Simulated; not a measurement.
**CH4GeSe: a spread of methods and bases**

How do the results and run time of CH4GeSe respond when the settings are drawn wide?

Method: the settings change from run to run; program: unnamed code, Gaussian basis.

### Step 1. The molecule

The geometry comes from an earlier relaxation with PBE0-D4 in a triple-zeta def2 set; it is a stationary point, not always the lowest conformer.

SMILES `[CH2]1[GeH2][Se]1`, 7 atoms, charge 0, spin multiplicity 1.

Atoms are counted from 1 here; the program's logs count them from 0.

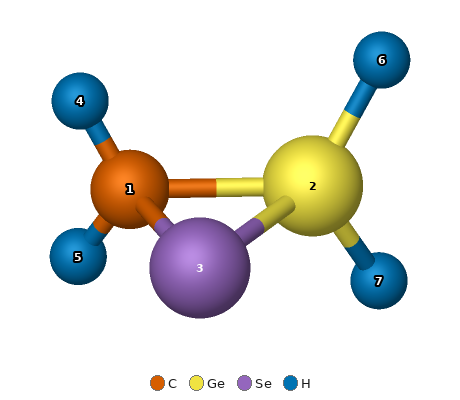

The structure; carbon orange, germanium yellow, selenium purple, hydrogen blue; atoms are numbered from 1 in the order of the file.

### Step 2. r2SCANh/def2-mTZVPP

Set apart from the defaults: high accuracy.

Input file in.yaml:

```yaml
crystal:
  periodic: [false, false, false]
  atoms:
    - {symbol: C, position_ang: [-0.639078, -0.198280, -0.717156]}
    - {symbol: Ge, position_ang: [0.670854, 0.335846, 0.589135]}
    - {symbol: Se, position_ang: [-0.531175, -1.645660, 0.665442]}
    - {symbol: H, position_ang: [-1.598348, 0.306501, -0.725475]}
    - {symbol: H, position_ang: [-0.295680, -0.520997, -1.693374]}
    - {symbol: H, position_ang: [0.302605, 1.414659, 1.605025]}
    - {symbol: H, position_ang: [2.152023, 0.239832, 0.230804]}
basis:
  gaussian: {orbitals: def2-mTZVPP}
hamiltonian: {xc: {name: r2SCANh}}
accuracy: high
output: {forces: true}
```

Launch:

```console
$ dft run in.yaml --threads 2 --pin off --events-out ev --progress --plain --max-ram 4352MiB
```

The program printed (excerpt; [...] marks lines left out):

```text
Functional definition: r2SCANh
  name "r2SCANh"
  cite "Bursch, Neugebauer, Ehlert & Grimme, J. Chem. Phys. 156, 134105 (2022) doi:10.1063/5.0086040"
  cite "Furness, Kaplan, Ning, Perdew & Sun, J. Phys. Chem. Lett. 11, 8208 (2020) doi:10.1021/acs.jpclett.0c02405"
  cite "Furness, Kaplan, Ning, Perdew & Sun, J. Phys. Chem. Lett. 11, 9248 (2020) doi:10.1021/acs.jpclett.0c03077"
  parent r2scan
[...]
2185 factors; integrals over basis functions are off by at most 5.1e-9 eV
[...]
mean field -122968.38037705 eV, -4519.0046278948 hartree, gradient 3.0e-8 eV, S^2 0.000000; 0 other end points of the search recorded, 0 dependent functions left out
[...]
reference -122968.38037767 eV, -4519.0046279174 hartree; 38, 38 occupied and 73, 73 virtual orbitals, 2185 factors
Total energy: -122968.38037767 eV, -4519.0046279174 hartree
Atom 0 at    -0.639078    -0.198280    -0.717156 Å, force    -0.043563     0.128394    -0.168485 eV/Å
Atom 1 at     0.670854     0.335846     0.589135 Å, force     0.152620     0.129052     0.095064 eV/Å
Atom 2 at    -0.531175    -1.645660     0.665442 Å, force    -0.013019    -0.166425     0.124810 eV/Å
Atom 3 at    -1.598348     0.306501    -0.725475 Å, force     0.019761    -0.017299    -0.010556 eV/Å
Atom 4 at    -0.295680    -0.520997    -1.693374 Å, force    -0.019749     0.007802     0.018699 eV/Å
Atom 5 at     0.302605     1.414659     1.605025 Å, force     0.025392    -0.087397    -0.084319 eV/Å
Atom 6 at     2.152023     0.239832     0.230804 Å, force    -0.121442     0.005874     0.024787 eV/Å
Dipole moment:     0.154844     0.426032    -0.155831 e Å
```

Wall time 15 s (2 threads of Arm Neoverse V1, shared host); peak memory 0.53 GiB.

Largest force 0.221 eV/Å, dipole 2.30 D.

### Step 3. r2SCANh/def2-mTZVPP

Options: atoms shaken by 0.15 Å.

Input file in.yaml:

```yaml
crystal:
  periodic: [false, false, false]
  atoms:
    - {symbol: C, position_ang: [-0.620860, -0.270773, -0.684186]}
    - {symbol: Ge, position_ang: [0.871659, 0.286295, 0.442480]}
    - {symbol: Se, position_ang: [-0.664964, -1.647606, 0.545764]}
    - {symbol: H, position_ang: [-1.540784, 0.277401, -0.968118]}
    - {symbol: H, position_ang: [-0.298964, -0.733946, -1.725340]}
    - {symbol: H, position_ang: [0.272173, 1.285696, 1.517894]}
    - {symbol: H, position_ang: [2.331328, 0.072124, 0.061513]}
basis:
  gaussian: {orbitals: def2-mTZVPP}
hamiltonian: {xc: {name: r2SCANh}}
output: {forces: true}
```

Same command.

The program printed (excerpt; [...] marks lines left out):

```text
Functional definition: r2SCANh
  name "r2SCANh"
  cite "Bursch, Neugebauer, Ehlert & Grimme, J. Chem. Phys. 156, 134105 (2022) doi:10.1063/5.0086040"
  cite "Furness, Kaplan, Ning, Perdew & Sun, J. Phys. Chem. Lett. 11, 8208 (2020) doi:10.1021/acs.jpclett.0c02405"
  cite "Furness, Kaplan, Ning, Perdew & Sun, J. Phys. Chem. Lett. 11, 9248 (2020) doi:10.1021/acs.jpclett.0c03077"
  parent r2scan
[...]
1036 factors; integrals over basis functions are off by at most 1.0e-3 eV
[...]
mean field -122967.59531443 eV, -4518.9757773757 hartree, gradient 7.2e-5 eV, S^2 0.000000; 0 other end points of the search recorded, 0 dependent functions left out
[...]
reference -122967.59532264 eV, -4518.9757776772 hartree; 38, 38 occupied and 73, 73 virtual orbitals, 1036 factors
Total energy: -122967.59532264 eV, -4518.9757776772 hartree
Atom 0 at    -0.620860    -0.270773    -0.684186 Å, force     0.376257     0.474070    -5.317688 eV/Å
Atom 1 at     0.871659     0.286295     0.442480 Å, force    -2.129417    -0.245349     0.692438 eV/Å
Atom 2 at    -0.664964    -1.647606     0.545764 Å, force     0.728463    -1.018905     2.217119 eV/Å
Atom 3 at    -1.540784     0.277401    -0.968118 Å, force     0.554986     0.111241     0.924554 eV/Å
Atom 4 at    -0.298964    -0.733946    -1.725340 Å, force    -0.266953     1.179053     1.969814 eV/Å
Atom 5 at     0.272173     1.285696     1.517894 Å, force     0.940164    -0.559795    -0.608002 eV/Å
Atom 6 at     2.331328     0.072124     0.061513 Å, force    -0.203499     0.059685     0.121765 eV/Å
Dipole moment:     0.317632     0.466796    -0.210662 e Å
```

Wall time 4.9 s (2 threads of Arm Neoverse V1, shared host).

Largest force 5.352 eV/Å, dipole 2.89 D.

### Step 4. r2SCANh/def2-SVPD

This run has D3(BJ) with three-body dispersion.

Input file in.yaml:

```yaml
crystal:
  periodic: [false, false, false]
  atoms:
    - {symbol: C, position_ang: [-0.639078, -0.198280, -0.717156]}
    - {symbol: Ge, position_ang: [0.670854, 0.335846, 0.589135]}
    - {symbol: Se, position_ang: [-0.531175, -1.645660, 0.665442]}
    - {symbol: H, position_ang: [-1.598348, 0.306501, -0.725475]}
    - {symbol: H, position_ang: [-0.295680, -0.520997, -1.693374]}
    - {symbol: H, position_ang: [0.302605, 1.414659, 1.605025]}
    - {symbol: H, position_ang: [2.152023, 0.239832, 0.230804]}
basis:
  gaussian: {orbitals: def2-SVPD}
hamiltonian: {xc: {name: r2SCANh}, dispersion: d3bjatm}
output: {forces: true}
```

Launched as before.

The program printed (excerpt; [...] marks lines left out):

```text
Functional definition: r2SCANh
  name "r2SCANh"
  cite "Bursch, Neugebauer, Ehlert & Grimme, J. Chem. Phys. 156, 134105 (2022) doi:10.1063/5.0086040"
  cite "Furness, Kaplan, Ning, Perdew & Sun, J. Phys. Chem. Lett. 11, 8208 (2020) doi:10.1021/acs.jpclett.0c02405"
  cite "Furness, Kaplan, Ning, Perdew & Sun, J. Phys. Chem. Lett. 11, 9248 (2020) doi:10.1021/acs.jpclett.0c03077"
  parent r2scan
[...]
1275 factors; integrals over basis functions are off by at most 1.2e-3 eV
[...]
mean field -122952.66150136 eV, -4518.4269698677 hartree, gradient 3.5e-5 eV, S^2 0.000000; 0 other end points of the search recorded, 0 dependent functions left out
[...]
reference -122952.66151884 eV, -4518.4269705102 hartree; 38, 38 occupied and 93, 93 virtual orbitals, 1275 factors
Total energy: -122952.70516275 eV, -4518.4285743941 hartree
Atom 0 at    -0.639078    -0.198280    -0.717156 Å, force     0.148148     0.048360     0.157961 eV/Å
Atom 1 at     0.670854     0.335846     0.589135 Å, force     0.115514     0.120009     0.052855 eV/Å
Atom 2 at    -0.531175    -1.645660     0.665442 Å, force    -0.016093    -0.152431     0.108708 eV/Å
Atom 3 at    -1.598348     0.306501    -0.725475 Å, force    -0.248040     0.135037    -0.011126 eV/Å
Atom 4 at    -0.295680    -0.520997    -1.693374 Å, force     0.084868    -0.076433    -0.258580 eV/Å
Atom 5 at     0.302605     1.414659     1.605025 Å, force     0.005212    -0.067386    -0.060138 eV/Å
Atom 6 at     2.152023     0.239832     0.230804 Å, force    -0.089609    -0.007155     0.010319 eV/Å
Dipole moment:     0.140853     0.389603    -0.143517 e Å
```

Run time: 7.5 s. Hardware: 2 threads of Arm Neoverse V1, shared host.

Largest force 0.283 eV/Å, dipole 2.11 D.

### Step 5. LC-wPBE/def2-TZVPP

This run has coordinates scaled by 1.05, density fitting with def2-universal-jkfit, high accuracy.

Input file in.yaml:

```yaml
crystal:
  periodic: [false, false, false]
  atoms:
    - {symbol: C, position_ang: [-0.671032, -0.208194, -0.753014]}
    - {symbol: Ge, position_ang: [0.704396, 0.352638, 0.618592]}
    - {symbol: Se, position_ang: [-0.557733, -1.727943, 0.698714]}
    - {symbol: H, position_ang: [-1.678266, 0.321826, -0.761749]}
    - {symbol: H, position_ang: [-0.310464, -0.547046, -1.778042]}
    - {symbol: H, position_ang: [0.317735, 1.485392, 1.685276]}
    - {symbol: H, position_ang: [2.259624, 0.251823, 0.242344]}
basis:
  gaussian: {orbitals: def2-TZVPP, fitting: {mean_field: def2-universal-jkfit}}
hamiltonian: {xc: {name: LC-wPBE}}
accuracy: high
output: {forces: true}
```

The command is unchanged.

The program printed (excerpt; [...] marks lines left out):

```text
Functional definition: LC-wPBE
  name "LC-wPBE"
  cite "Vydrov & Scuseria, J. Chem. Phys. 125, 234109 (2006) doi:10.1063/1.2409292"
  cite "Heyd & Scuseria, J. Chem. Phys. 120, 7274 (2004) doi:10.1063/1.1668634"
  cite "Ernzerhof & Perdew, J. Chem. Phys. 109, 3313 (1998) doi:10.1063/1.476928"
  cite "Perdew, Burke & Ernzerhof, Phys. Rev. Lett. 77, 3865 (1996) doi:10.1103/PhysRevLett.77.3865"
  parent pbe
[...]
679 factors; integrals over basis functions are off by at most 1.2e0 eV
679 factors; integrals over basis functions are off by at most 7.5e-5 eV
[...]
mean field -122952.53988947 eV, -4518.4225007131 hartree, gradient 7.4e-8 eV, S^2 0.000000; 0 other end points of the search recorded, 0 dependent functions left out
[...]
reference -122952.53988947 eV, -4518.4225007131 hartree; 38, 38 occupied and 145, 145 virtual orbitals, 679 factors
Total energy: -122952.53988947 eV, -4518.4225007131 hartree
Atom 0 at    -0.671032    -0.208194    -0.753014 Å, force     0.315284    -0.124633     0.530778 eV/Å
Atom 1 at     0.704396     0.352638     0.618592 Å, force    -1.063925    -0.935799    -0.631854 eV/Å
Atom 2 at    -0.557733    -1.727943     0.698714 Å, force     0.741016     2.357202    -1.017885 eV/Å
Atom 3 at    -1.678266     0.321826    -0.761749 Å, force     1.536980    -0.839684     0.078412 eV/Å
Atom 4 at    -0.310464    -0.547046    -1.778042 Å, force    -0.520850     0.467513     1.607296 eV/Å
Atom 5 at     0.317735     1.485392     1.685276 Å, force     0.329686    -0.992049    -0.903034 eV/Å
Atom 6 at     2.259624     0.251823     0.242344 Å, force    -1.338191     0.067451     0.336288 eV/Å
Dipole moment:     0.191690     0.448859    -0.125757 e Å
```

Run time: 8 s. Hardware: 2 threads of Arm Neoverse V1, shared host; peak memory 0.47 GiB.

Largest force 2.672 eV/Å, dipole 2.42 D.

### Step 6. wB97X-V/cc-pVDZ

Set apart from the defaults: relativity set to none.

Input file in.yaml:

```yaml
crystal:
  periodic: [false, false, false]
  atoms:
    - {symbol: C, position_ang: [-0.639078, -0.198280, -0.717156]}
    - {symbol: Ge, position_ang: [0.670854, 0.335846, 0.589135]}
    - {symbol: Se, position_ang: [-0.531175, -1.645660, 0.665442]}
    - {symbol: H, position_ang: [-1.598348, 0.306501, -0.725475]}
    - {symbol: H, position_ang: [-0.295680, -0.520997, -1.693374]}
    - {symbol: H, position_ang: [0.302605, 1.414659, 1.605025]}
    - {symbol: H, position_ang: [2.152023, 0.239832, 0.230804]}
basis:
  gaussian: {orbitals: cc-pVDZ}
hamiltonian: {xc: {name: wB97X-V}, pseudopotentials: {relativity: none}}
output: {forces: true}
```

Same command.

The program printed (excerpt; [...] marks lines left out):

```text
Functional definition: wB97X-V
  name "wB97X-V"
  cite "Mardirossian & Head-Gordon, Phys. Chem. Chem. Phys. 16, 9904 (2014) doi:10.1039/C3CP54374A"
  cite "Becke, J. Chem. Phys. 107, 8554 (1997) doi:10.1063/1.475007"
  cite "Vydrov & Van Voorhis, J. Chem. Phys. 133, 244103 (2010) doi:10.1063/1.3521275"
[...]
      + integral(e_c_pw_opposite_spin*poly(b97_u_opposite, cos0, cos1)) + vv10(b, c)
958 factors; integrals over basis functions are off by at most 1.0e-3 eV
267 factors; integrals over basis functions are off by at most 3.9e-6 eV
[...]
mean field -122956.50944583 eV, -4518.5683792186 hartree, gradient 2.2e-5 eV, S^2 0.000000; 0 other end points of the search recorded, 0 dependent functions left out
[...]
reference -122956.50944427 eV, -4518.5683791613 hartree; 38, 38 occupied and 50, 50 virtual orbitals, 958 factors
Total energy: -122956.50944427 eV, -4518.5683791613 hartree
Atom 0 at    -0.639078    -0.198280    -0.717156 Å, force     0.186593    -0.071595     0.312256 eV/Å
Atom 1 at     0.670854     0.335846     0.589135 Å, force     0.023344    -0.011287     0.041059 eV/Å
Atom 2 at    -0.531175    -1.645660     0.665442 Å, force     0.024108    -0.010113     0.041143 eV/Å
Atom 3 at    -1.598348     0.306501    -0.725475 Å, force    -0.363086     0.202600    -0.014254 eV/Å
Atom 4 at    -0.295680    -0.520997    -1.693374 Å, force     0.128997    -0.109984    -0.379978 eV/Å
Atom 5 at     0.302605     1.414659     1.605025 Å, force     0.000406    -0.000052    -0.000398 eV/Å
Atom 6 at     2.152023     0.239832     0.230804 Å, force    -0.000362     0.000431     0.000172 eV/Å
Dipole moment:     0.158255     0.402263    -0.130919 e Å
```

Wall time 9 s (2 threads of Arm Neoverse V1, shared host).

Largest force 0.416 eV/Å, dipole 2.17 D.

### Step 7. r2SCAN50/def2-TZVPD

This run has D3(BJ) with three-body dispersion, high accuracy.

Changes to in.yaml since step 6:

```diff
@@ -11,4 +11,5 @@
 basis:
-  gaussian: {orbitals: cc-pVDZ}
-hamiltonian: {xc: {name: wB97X-V}, pseudopotentials: {relativity: none}}
+  gaussian: {orbitals: def2-TZVPD}
+hamiltonian: {xc: {name: r2SCAN50}, dispersion: d3bjatm}
+accuracy: high
 output: {forces: true}
```

The command is unchanged.

The program printed (excerpt; [...] marks lines left out):

```text
Functional definition: r2SCAN50
  name "r2SCAN50"
  cite "Bursch, Neugebauer, Ehlert & Grimme, J. Chem. Phys. 156, 134105 (2022) doi:10.1063/5.0086040"
  cite "Furness, Kaplan, Ning, Perdew & Sun, J. Phys. Chem. Lett. 11, 8208 (2020) doi:10.1021/acs.jpclett.0c02405"
  cite "Furness, Kaplan, Ning, Perdew & Sun, J. Phys. Chem. Lett. 11, 9248 (2020) doi:10.1021/acs.jpclett.0c03077"
  parent r2scan
[...]
2923 factors; integrals over basis functions are off by at most 4.4e-9 eV
[...]
mean field -122967.49105741 eV, -4518.9719460008 hartree, gradient 3.3e-8 eV, S^2 0.000000; 0 other end points of the search recorded, 0 dependent functions left out
[...]
reference -122967.49105825 eV, -4518.9719460316 hartree; 38, 38 occupied and 146, 146 virtual orbitals, 2923 factors
Total energy: -122967.54689028 eV, -4518.9739978209 hartree
Atom 0 at    -0.639078    -0.198280    -0.717156 Å, force     0.046594     0.010043     0.054023 eV/Å
Atom 1 at     0.670854     0.335846     0.589135 Å, force    -0.185039    -0.178391    -0.096529 eV/Å
Atom 2 at    -0.531175    -1.645660     0.665442 Å, force     0.137259     0.428065    -0.181181 eV/Å
Atom 3 at    -1.598348     0.306501    -0.725475 Å, force     0.283587    -0.170914     0.017908 eV/Å
Atom 4 at    -0.295680    -0.520997    -1.693374 Å, force    -0.103906     0.075238     0.305719 eV/Å
Atom 5 at     0.302605     1.414659     1.605025 Å, force     0.056804    -0.174796    -0.158494 eV/Å
Atom 6 at     2.152023     0.239832     0.230804 Å, force    -0.235299     0.010756     0.058554 eV/Å
Dipole moment:     0.158227     0.417614    -0.144082 e Å
```

Wall time 40 s (2 threads of Arm Neoverse V1, shared host); peak memory 1 GiB.

Largest force 0.485 eV/Å, dipole 2.25 D.

### Step 8. rPW86-PBE/cc-pVTZ

Changes to in.yaml since step 7:

```diff
@@ -11,5 +11,3 @@
 basis:
-  gaussian: {orbitals: def2-TZVPD}
-hamiltonian: {xc: {name: r2SCAN50}, dispersion: d3bjatm}
-accuracy: high
-output: {forces: true}
+  gaussian: {orbitals: cc-pVTZ}
+hamiltonian: {xc: {name: rPW86-PBE}}
```

Launched as before.

The program printed:

```text
Functional definition: rPW86-PBE
  name "rPW86-PBE"
  cite "Murray, Lee & Langreth, J. Chem. Theory Comput. 5, 2754 (2009) doi:10.1021/ct900365q"
  cite "Perdew, Burke & Ernzerhof, Phys. Rev. Lett. 77, 3865 (1996) doi:10.1103/PhysRevLett.77.3865"
  parent pbe
  exchange = rpw86_x
  correlation = pbe_c
1141 factors; their error is unknown
mean field evaluation 1: about -123008.9965 eV, gradient 7.0e1 eV
mean field evaluation 2: about -122977.0486 eV, gradient 1.1e2 eV
mean field evaluation 4: about -123019.5869 eV, gradient 9.4e0 eV
mean field evaluation 8: about -123019.7484 eV, gradient 7.5e-2 eV
mean field evaluation 16: about -123019.7297 eV, gradient 4.0e-5 eV
mean field -123019.72971751 eV, -4520.8916813507 hartree, gradient 4.0e-5 eV, S^2 0.000000; 0 other end points of the search recorded, 0 dependent functions left out
reference -123019.72981824 eV, -4520.8916850526 hartree; 38, 38 occupied and 134, 134 virtual orbitals, 1141 factors
Total energy: -123019.72981824 eV, -4520.8916850526 hartree
```

It took 7 s on 2 threads of Arm Neoverse V1, shared host.

### Step 9. B3LYP/def2-mTZVPP

Options: D3(BJ) dispersion, the search for lower states set to light.

Changes to in.yaml since step 8:

```diff
@@ -11,3 +11,5 @@
 basis:
-  gaussian: {orbitals: cc-pVTZ}
-hamiltonian: {xc: {name: rPW86-PBE}}
+  gaussian: {orbitals: def2-mTZVPP}
+hamiltonian: {xc: {name: B3LYP}, dispersion: d3bj}
+scf: {lower_state_search: light}
+output: {forces: true}
```

Launched as before.

The program printed (excerpt; [...] marks lines left out):

```text
Functional definition: B3LYP
  name "B3LYP"
  cite "Stephens, Devlin, Chabalowski & Frisch, J. Phys. Chem. 98, 11623 (1994) doi:10.1021/j100096a001"
  cite "Becke, Phys. Rev. A 38, 3098 (1988) doi:10.1103/PhysRevA.38.3098"
  cite "Lee, Yang & Parr, Phys. Rev. B 37, 785 (1988) doi:10.1103/PhysRevB.37.785"
  cite "Vosko, Wilk & Nusair, Can. J. Phys. 58, 1200 (1980) doi:10.1139/p80-159"
[...]
1041 factors; integrals over basis functions are off by at most 6.3e-4 eV
[...]
mean field -122972.19375817 eV, -4519.1447670660 hartree, gradient 7.5e-5 eV, S^2 0.000000; 0 other end points of the search recorded, 0 dependent functions left out
[...]
reference -122972.19398404 eV, -4519.1447753668 hartree; 38, 38 occupied and 73, 73 virtual orbitals, 1041 factors
Total energy: -122972.48906981 eV, -4519.1556195687 hartree
Atom 0 at    -0.639078    -0.198280    -0.717156 Å, force    -0.190068     0.193976    -0.421720 eV/Å
Atom 1 at     0.670854     0.335846     0.589135 Å, force     0.382163     0.397160     0.174778 eV/Å
Atom 2 at    -0.531175    -1.645660     0.665442 Å, force    -0.176466    -0.619618     0.292281 eV/Å
Atom 3 at    -1.598348     0.306501    -0.725475 Å, force     0.022165    -0.005372    -0.038163 eV/Å
Atom 4 at    -0.295680    -0.520997    -1.693374 Å, force    -0.033034     0.029694     0.002749 eV/Å
Atom 5 at     0.302605     1.414659     1.605025 Å, force     0.010256    -0.005945    -0.014352 eV/Å
Atom 6 at     2.152023     0.239832     0.230804 Å, force    -0.015017     0.010106     0.004427 eV/Å
Dipole moment:     0.159648     0.417830    -0.142354 e Å
```

It took 3 s on 2 threads of Arm Neoverse V1, shared host.

Largest force 0.707 eV/Å, dipole 2.25 D.

### Step 10. revPBE/aug-pcseg-2

Options: atoms shaken by 0.15 Å.

Input file in.yaml:

```yaml
crystal:
  periodic: [false, false, false]
  atoms:
    - {symbol: C, position_ang: [-0.324903, -0.130676, -0.825061]}
    - {symbol: Ge, position_ang: [0.625673, 0.191462, 0.478250]}
    - {symbol: Se, position_ang: [-0.519124, -1.667800, 0.635740]}
    - {symbol: H, position_ang: [-1.601734, 0.422213, -0.899118]}
    - {symbol: H, position_ang: [-0.073450, -0.649914, -1.682601]}
    - {symbol: H, position_ang: [0.441450, 1.310264, 1.342558]}
    - {symbol: H, position_ang: [2.295063, 0.301346, -0.010224]}
basis:
  gaussian: {orbitals: aug-pcseg-2}
hamiltonian: {xc: {name: revPBE}}
```

The command is unchanged.

The program printed:

```text
Functional definition: revPBE
  name "revPBE"
  cite "Zhang & Yang, Phys. Rev. Lett. 80, 890 (1998) doi:10.1103/PhysRevLett.80.890"
  cite "Perdew, Burke & Ernzerhof, Phys. Rev. Lett. 77, 3865 (1996) doi:10.1103/PhysRevLett.77.3865"
  parameter kappa = 1.245
  parameter beta = 0.06672455060314922
  exchange = pbe_x(kappa = kappa, mu = beta*pi^2/3)
  correlation = pbe_c(beta = beta)
1316 factors; their error is unknown
mean field evaluation 1: about -122946.1298 eV, gradient 7.7e1 eV
mean field evaluation 2: about -122900.7956 eV, gradient 1.3e2 eV
mean field evaluation 4: about -122959.3718 eV, gradient 1.7e1 eV
mean field evaluation 8: about -122960.0194 eV, gradient 2.6e-1 eV
mean field evaluation 16: about -122959.9735 eV, gradient 4.5e-4 eV
mean field -122959.97346173 eV, -4518.6956794549 hartree, gradient 2.3e-5 eV, S^2 0.000000; 0 other end points of the search recorded, 0 dependent functions left out
reference -122959.97353466 eV, -4518.6956821351 hartree; 38, 38 occupied and 218, 218 virtual orbitals, 1316 factors
Total energy: -122959.97353466 eV, -4518.6956821351 hartree
```

Run time: 6.5 s. Hardware: 2 threads of Arm Neoverse V1, shared host.

### Step 11. The runs in one table

| level | charge | multiplicity | geometry | functions | energy (eV) | time |
| --- | --- | --- | --- | --- | --- | --- |
| r2SCANh/def2-mTZVPP | 0 | 1 | relaxed | 111 | -122968.380 | 15 s |
| r2SCANh/def2-mTZVPP | 0 | 1 | shaken | 111 | -122967.595 | 4.9 s |
| r2SCANh/def2-SVPD | 0 | 1 | relaxed | 131 | -122952.705 | 7.5 s |
| LC-wPBE/def2-TZVPP | 0 | 1 | scaled | 183 | -122952.540 | 8 s |
| wB97X-V/cc-pVDZ | 0 | 1 | relaxed | 88 | -122956.509 | 9 s |
| r2SCAN50/def2-TZVPD | 0 | 1 | relaxed | 184 | -122967.547 | 40 s |
| rPW86-PBE/cc-pVTZ | 0 | 1 | relaxed | 172 | -123019.730 | 7 s |
| B3LYP/def2-mTZVPP | 0 | 1 | relaxed | 111 | -122972.489 | 3 s |
| revPBE/aug-pcseg-2 | 0 | 1 | shaken | 256 | -122959.974 | 6.5 s |

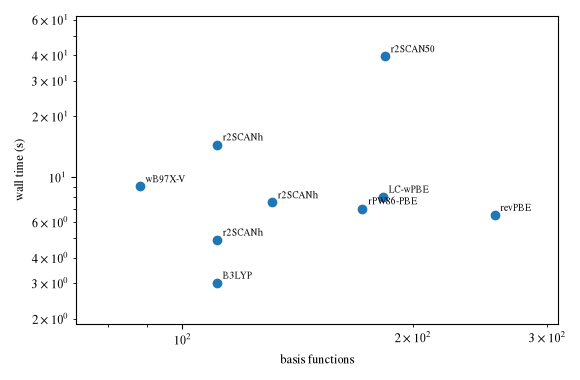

Wall time against the number of basis functions (shared host).

### Step 12. Outcome

```
                                         quantity                      value
                                             runs                          9
                                         quickest     B3LYP/def2-mTZVPP, 3 s
                                          slowest  r2SCAN50/def2-TZVPD, 40 s
spread of total energies, same state and geometry                    67.0 eV
                  dipole, same state and geometry             2.11 to 2.30 D
```

r2SCAN50/def2-TZVPD took 13 times as long as B3LYP/def2-mTZVPP. The jobs differ in tasks and options as well as level. Total energies at one charge and spin differ by 67 eV between levels, so only differences within one level mean anything. At the PBE0-D4/def2-TZVP geometry and in the same state, runs without warnings or point charges leave forces up to 0.71 eV/Å (B3LYP/def2-mTZVPP), against 5.4 eV/Å where the atoms were moved. At that geometry and state the dipole changes by 9 % between the lowest and highest value.
